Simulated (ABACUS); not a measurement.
Band-structure run of BN

System: BN (R3m, 2 atoms in the cell).
Method: Kohn-Sham DFT of a periodic cell, PBE, SPMS ONCV 1.0 PBE, no spin polarisation (ABACUS 3.10.1).

The structure derives from a Materials Project entry. It belongs to a series of runs on one base structure; here: bands on the converged density.

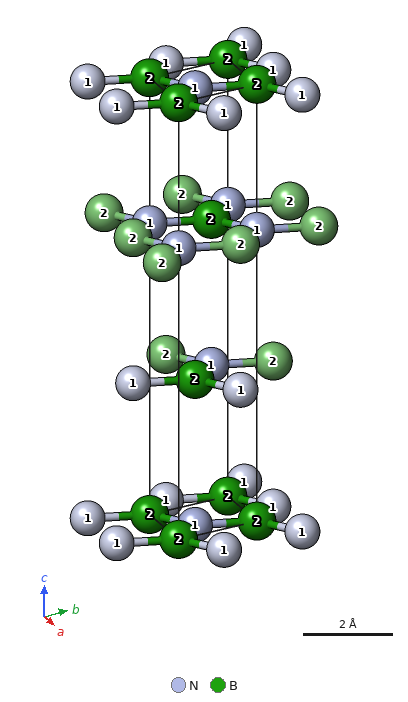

Figure 1. The input geometry (ball-and-stick view of the cell 3 times as large as that of the calculation, set on its symmetry axes, seen slightly off an axis; neighbours outside the cell are drawn fainter; atoms are numbered from 1 in the order of the input).

Input:
```
INPUT_PARAMETERS
suffix              BN
calculation         nscf
basis_type          lcao
pseudo_dir          ./
orbital_dir         ./
symmetry            -1
dft_functional      pbe
ecutwfc             100.0
pseudo_rcut         10
nspin               1
nbands              14
ks_solver           genelpa
smearing_method     fd
smearing_sigma      0.00367493
scf_thr             1e-07
scf_nmax            100
mixing_type         broyden
mixing_beta         0.7
init_chg            file
out_band            1
```

File STRU:
```
ATOMIC_SPECIES
N 14.0070 07_N_5_1.2_1.4_pbe_n_v1.0.upf
B 10.8100 05_B_3_1.5_1.7_pbe_n_v1.0.upf

NUMERICAL_ORBITAL
N_confined-atom_6au_3s3p2d1f.orb
B_confined-atom_7au_3s3p2d1f.orb

LATTICE_CONSTANT
1.8897261246

LATTICE_VECTORS
1.2511217832 0.7223354983 3.3729344033
-1.2511217832 0.7223354983 3.3729344033
0.0000000000 -1.4446709966 3.3729344033

ATOMIC_POSITIONS
Cartesian

N
0.0
1
0.0000000000 0.0000000000 6.7516520399 1 1 1

B
0.0
1
0.0000000000 0.0000000000 0.0033270625 1 1 1
```

File KPT:
```
K_POINTS
13
Line
0.00000000 0.00000000 0.00000000 10 // G
0.50000000 0.00000000 0.00000000 10 // L
0.50000000 0.19724198 -0.19724198 1 // B1
0.80275802 0.50000000 0.19724198 10 // B
0.50000000 0.50000000 0.50000000 10 // Z
0.00000000 0.00000000 0.00000000 10 // G
0.34862099 0.00000000 -0.34862099 1 // X
0.65137901 0.34862099 0.00000000 10 // Q
0.50000000 0.50000000 0.00000000 10 // F
0.65137901 0.65137901 0.19724198 10 // P1
0.50000000 0.50000000 0.50000000 1 // Z
0.50000000 0.00000000 0.00000000 10 // L
0.80275802 0.34862099 0.34862099 1 // P
```

Launch command:
```bash
OMP_NUM_THREADS=1 mpirun -np 4 abacus > log
```

Output:
```
ABACUS v3.10.1

               Atomic-orbital Based Ab-initio Computation at UStc

 ------------------------------------------------------------------------------------

 READING GENERAL INFORMATION
                           global_out_dir = OUT.BN/
                           global_in_card = INPUT
                               pseudo_dir = ./
                              orbital_dir = ./
                                    DSIZE = 4
                                    GSIZE = 1

 READING UNITCELL INFORMATION
                                    ntype = 2
                  lattice constant (Bohr) = 1.88973
              lattice constant (Angstrom) = 1

 READING ATOM TYPE 1
                               atom label = N
                      L=0, number of zeta = 3
                      L=1, number of zeta = 3
                      L=2, number of zeta = 2
                      L=3, number of zeta = 1
             number of atom for this type = 1

 READING ATOM TYPE 2
                               atom label = B
                      L=0, number of zeta = 3
                      L=1, number of zeta = 3
                      L=2, number of zeta = 2
                      L=3, number of zeta = 1
             number of atom for this type = 1

                        TOTAL ATOM NUMBER = 2
CARTESIAN COORDINATES ( UNIT =       1.889726124600 Bohr ).
    atom                   x                   y                   z     mag                  vx                  vy                  vz
tauc_N1            0.0000000000        0.0000000000        6.7516520399  0.0000        0.0000000000        0.0000000000        0.0000000000
tauc_B1            0.0000000000        0.0000000000        0.0033270625  0.0000        0.0000000000        0.0000000000        0.0000000000

                          Volume (Bohr^3) = 123.422
                             Volume (A^3) = 18.2893

 Lattice vectors: (Cartesian coordinate: in unit of a_0)
             +1.25112           +0.722335            +3.37293
             -1.25112           +0.722335            +3.37293
                   +0            -1.44467            +3.37293
 Reciprocal vectors: (Cartesian coordinate: in unit of 2 pi/a_0)
            +0.399641           +0.230733          +0.0988259
            -0.399641           +0.230733          +0.0988259
                   +0           -0.461466          +0.0988259
 The esolver type has been set to : ksdft_lcao

                PAO radial cut off (Bohr) = 10

 Read in pseudopotential file is 07_N_5_1.2_1.4_pbe_n_v1.0.upf
                     pseudopotential type = NC
          exchange-correlation functional = PBE
                 nonlocal core correction = 1
                        valence electrons = 5
                                     lmax = 1
                           number of zeta = 2
                     number of projectors = 4
                           L of projector = 0
                           L of projector = 0
                           L of projector = 1
                           L of projector = 1
                PAO radial cut off (Bohr) = 10

 Read in pseudopotential file is 05_B_3_1.5_1.7_pbe_n_v1.0.upf
                     pseudopotential type = NC
          exchange-correlation functional = PBE
                 nonlocal core correction = 1
                        valence electrons = 3
                                     lmax = 1
                           number of zeta = 2
                     number of projectors = 4
                           L of projector = 0
                           L of projector = 0
                           L of projector = 1
                           L of projector = 1
     initial pseudo atomic orbital number = 8

 SETUP THE ELECTRONS NUMBER
             electron number of element N = 5
       total electron number of element N = 5
             electron number of element B = 3
       total electron number of element B = 3
            AUTOSET number of electrons:  = 8
                           occupied bands = 4
                                   NLOCAL = 58
                                   NBANDS = 14
                                   NBANDS = 14
                                   NLOCAL = 58

 SETUP THE PLANE WAVE BASIS
 energy cutoff for charge/potential (unit:Ry) = 400
            fft grid for charge/potential = [ 45, 45, 45 ]
                        fft grid division = [ 3, 3, 3 ]
        big fft grid for charge/potential = [ 15, 15, 15 ]
                                     nbxx = 900
                                     nrxx = 24300

 SETUP PLANE WAVES FOR CHARGE/POTENTIAL
                    number of plane waves = 16589
                         number of sticks = 979

 PARALLEL PW FOR CHARGE/POTENTIAL
     PROC   COLUMNS(POT)             PW
        1            245           4148
        2            244           4147
        3            245           4147
        4            245           4147
 --------------- sum -------------------
        4            979          16589
                            number of |g| = 1236
                                  max |g| = 36.1455
                                  min |g| = 0.0878991

----------- Double Check Mixing Parameters Begin ------------
mixing_type: broyden
mixing_beta: 0.7
mixing_gg0: 1
mixing_gg0_min: 0.1
mixing_ndim: 8
----------- Double Check Mixing Parameters End ------------

 SETUP K-POINTS
                                    nspin = 1
                                   nkstot = 94
K-POINTS DIRECT COORDINATES
 KPOINTS    DIRECT_X    DIRECT_Y    DIRECT_Z  WEIGHT
       1  0.00000000  0.00000000  0.00000000  1.0000
       2  0.05000000  0.00000000  0.00000000  1.0000
       3  0.10000000  0.00000000  0.00000000  1.0000
       4  0.15000000  0.00000000  0.00000000  1.0000
       5  0.20000000  0.00000000  0.00000000  1.0000
       6  0.25000000  0.00000000  0.00000000  1.0000
       7  0.30000000  0.00000000  0.00000000  1.0000
       8  0.35000000  0.00000000  0.00000000  1.0000
       9  0.40000000  0.00000000  0.00000000  1.0000
      10  0.45000000  0.00000000  0.00000000  1.0000
      11  0.50000000  0.00000000  0.00000000  1.0000
      12  0.50000000  0.01972420 -0.01972420  1.0000
      13  0.50000000  0.03944840 -0.03944840  1.0000
      14  0.50000000  0.05917259 -0.05917259  1.0000
      15  0.50000000  0.07889679 -0.07889679  1.0000
      16  0.50000000  0.09862099 -0.09862099  1.0000
      17  0.50000000  0.11834519 -0.11834519  1.0000
      18  0.50000000  0.13806939 -0.13806939  1.0000
      19  0.50000000  0.15779358 -0.15779358  1.0000
      20  0.50000000  0.17751778 -0.17751778  1.0000
      21  0.50000000  0.19724198 -0.19724198  1.0000
      22  0.80275802  0.50000000  0.19724198  1.0000
      23  0.77248222  0.50000000  0.22751778  1.0000
      24  0.74220642  0.50000000  0.25779358  1.0000
      25  0.71193061  0.50000000  0.28806939  1.0000
      26  0.68165481  0.50000000  0.31834519  1.0000
      27  0.65137901  0.50000000  0.34862099  1.0000
      28  0.62110321  0.50000000  0.37889679  1.0000
      29  0.59082741  0.50000000  0.40917259  1.0000
      30  0.56055160  0.50000000  0.43944840  1.0000
[... 64 further k points ...]

           k-point number in this process = 94
       minimum distributed K point number = 94

[... K-POINTS CARTESIAN COORDINATES: 94 rows ...]

[... K-POINTS DIRECT COORDINATES: 94 rows ...]

 SETUP PLANE WAVES FOR WAVE FUNCTIONS
     energy cutoff for wavefunc (unit:Ry) = 100
              fft grid for wave functions = [ 45, 45, 45 ]
                    number of plane waves = 2741
                         number of sticks = 291

 PARALLEL PW FOR WAVE FUNCTIONS
     PROC   COLUMNS(POT)             PW
        1             73            686
        2             72            685
        3             73            685
        4             73            685
 --------------- sum -------------------
        4            291           2741

 SET NONLOCAL PSEUDOPOTENTIAL PROJECTORS
 SET NONLOCAL PSEUDOPOTENTIAL PROJECTORS
 max number of nonlocal projetors among all species is 4

 -------------------------------------------
 NONSELF-CONSISTENT
 -------------------------------------------

 SETUP SEARCHING RADIUS FOR PROGRAM TO SEARCH ADJACENT ATOMS
                  longest orb rcut (Bohr) = 7
   longest nonlocal projector rcut (Bohr) = 1.74
                     search radius (Bohr) = 17.5
              searching radius is (Bohr)) = 17.5
         searching radius unit is (Bohr)) = 1.89
                         PeriodicBoundary = 1
                        Radius(unit:lat0) = 9.25
                                   glayer = [ 6, 6, 6 ]
                             glayer_minus = [ 5, 5, 5 ]

Find the coordinate range of the input atom(unit:lat0).
                                  min_tau = [ -12.5, -14.4, -50.6 ]
                                  max_tau = [ 12.5, 14.4, 57.3 ]
                                BoxNumber = [ 11, 11, 11 ]

 SETUP EXTENDED REAL SPACE GRID FOR GRID INTEGRATION
                          real space grid = [ 45, 45, 45 ]
                 big cell numbers in grid = [ 15, 15, 15 ]
             meshcell numbers in big cell = [ 3, 3, 3 ]
                        extended fft grid = [ 27, 27, 27 ]
                dimension of extened grid = [ 70, 70, 70 ]
                            UnitCellTotal = 125
              Atom number in sub-FFT-grid = 2
    Local orbitals number in sub-FFT-grid = 58
                                ParaV.nnr = 93913
                                 init_chg = file
 try to read charge from file
 Read in the charge density: OUT.BN//BN-CHARGE-DENSITY.restart

 LCAO ALGORITHM --------------- ION=   1  ELEC=   1--------------------------------
[... levels at 94 k points of this process ...]

 Density error is 0.00000000000
----------------------------------------------------------
     Energy           Rydberg                 eV
----------------------------------------------------------
 E_KohnSham     -26.7221243033       -363.5731531897
 E_KS(sigma->0) -26.7221243033       -363.5731531897
 E_Harris       -26.7221243033       -363.5731531897
 E_band         -1.4336038158        -19.5051805698
 E_one_elec     -8.4699364214        -115.2393970289
 E_Hartree      8.4267931510         114.6524027204
 E_xc           -8.6582161534        -117.8010742020
 E_Ewald        -18.0207648795       -245.1850846792
 E_entropy(-TS) 0.0000000000         0.0000000000
 E_descf        0.0000000000         0.0000000000
 E_exx          0.0000000000         0.0000000000
 E_Fermi        0.4731056318         6.4369323479
----------------------------------------------------------

 charge density convergence is achieved
 final etot is -363.57315319 eV
 EFERMI = 6.4369323479 eV

 STATE ENERGY(eV) AND OCCUPATIONS    NSPIN == 1
 1/94 kpoint (Cartesian) = 0.0000 0.0000 0.0000 (508 pws)
       1       -13.1941      0.0212766
       2       0.389358      0.0212766
       3        3.22405      0.0212766
       4        3.22405      0.0212766
       5        9.76348    2.71567e-31
       6        16.3118    3.59393e-88
       7        16.3118    3.59393e-88
       8        17.6726        0.00000
       9        19.3476        0.00000
      10        30.5891        0.00000
      11        32.7202        0.00000
      12        33.8007        0.00000
      13        33.8007        0.00000
      14        36.5846        0.00000

 2/94 kpoint (Cartesian) = 0.019982 0.011537 0.0049413 (512 pws)
       1       -13.1569      0.0212766
       2       0.443050      0.0212766
       3        3.01390      0.0212766
       4        3.12837      0.0212766
       5        9.86684    3.43663e-32
       6        16.2870    5.91094e-88
       7        16.5267        0.00000
       8        17.5021        0.00000
       9        19.5054        0.00000
      10        30.7189        0.00000
      11        31.8995        0.00000
      12        33.0612        0.00000
      13        33.7524        0.00000
      14        37.2676        0.00000

 3/94 kpoint (Cartesian) = 0.039964 0.023073 0.0098826 (515 pws)
       1       -13.0165      0.0212766
       2       0.603289      0.0212766
       3        2.42853      0.0212766
       4        2.86363      0.0212766
       5        10.1605    9.66402e-35
       6        16.2207    2.22461e-87
       7        17.0135        0.00000
       8        17.1486        0.00000
       9        19.9422        0.00000
      10        30.1622        0.00000
      11        31.1586        0.00000
      12        31.8110        0.00000
      13        33.9091        0.00000
      14        38.1050        0.00000

 4/94 kpoint (Cartesian) = 0.059946 0.034610 0.014824 (511 pws)
       1       -12.7758      0.0212766
       2       0.865569      0.0212766
       3        1.57247      0.0212766
       4        2.48394      0.0212766
       5        10.6076    1.26549e-38
       6        16.1026    2.36089e-86
       7        16.2965    4.88503e-88
       8        18.1166        0.00000
       9        20.5691        0.00000
      10        28.4569        0.00000
      11        30.5987        0.00000
      12        31.6362        0.00000
      13        34.1040        0.00000
      14        38.4731        0.00000

 5/94 kpoint (Cartesian) = 0.079928 0.046147 0.019765 (512 pws)
       1       -12.4439      0.0212766
       2       0.536896      0.0212766
       3        1.24207      0.0212766
       4        2.05081      0.0212766
       5        11.1704    1.63454e-43
       6        15.3002    2.19961e-79
       7        16.0859    3.29577e-86
       8        19.3524        0.00000
       9        21.2732        0.00000
      10        26.9242        0.00000
      11        29.5193        0.00000
      12        31.8902        0.00000
      13        34.2359        0.00000
      14        38.0847        0.00000

 6/94 kpoint (Cartesian) = 0.099910 0.057683 0.024706 (513 pws)
       1       -12.0315      0.0212766
       2      -0.558089      0.0212766
       3        1.61684      0.0212766
       4        1.69473      0.0212766
       5        11.7900    6.78276e-49
       6        14.2874    1.37958e-70
       7        16.0403    8.20506e-86
       8        20.7744        0.00000
       9        21.8997        0.00000
      10        25.6934        0.00000
      11        28.5960        0.00000
      12        31.4157        0.00000
      13        34.4288        0.00000
      14        37.5157        0.00000

[... levels at 88 further k points ...]

 --------------------------------------------
 !FINAL_ETOT_IS -363.5731531897486 eV
 --------------------------------------------

 Output bands in file: OUT.BN/BANDS_1.dat
```

Standard output:
```
ABACUS v3.10.1

               Atomic-orbital Based Ab-initio Computation at UStc

 UNIFORM GRID DIM        : 45 * 45 * 45
 UNIFORM GRID DIM(BIG)   : 15 * 15 * 15
 ---------------------------------------------------------
 ---------------------------------------------------------
 SPIN    KPOINTS         PROCESSORS  THREADS     NBASE
 1       94              4           4           58
 ---------------------------------------------------------
 Use Systematically Improvable Atomic bases
 ---------------------------------------------------------
 ELEMENT ORBITALS        NBASE       NATOM       XC
 N       3s3p2d1f-6au    29          1
 B       3s3p2d1f-7au    29          1
 ---------------------------------------------------------
 Initial plane wave basis and FFT box
 ---------------------------------------------------------
 -------------------------------------------
 NONSELF-CONSISTENT :
 -------------------------------------------
 START CHARGE      : file
 ITER       ETOT/eV          EDIFF/eV         DRHO     TIME/s
 GE1     -3.63573153e+02   0.00000000e+00   0.0000e+00   1.39
```

Summary:

- outcome: converged
- space group (tolerance 0.01 Å): R3m (160)
- electrons treated: 8
- Fermi energy of the self-consistent step: 6.420 eV
- gap on the band path: 4.24 eV
- hardware: 4 threads of Intel Xeon @ 2.50GHz (Skylake/Cascade Lake), 16 GiB of memory available, shared host
- wall time: 2.2 s (CPU time 8.3 s)
- peak memory: 0.52 GiB

Points of doubt noted for this run: home made orbitals.
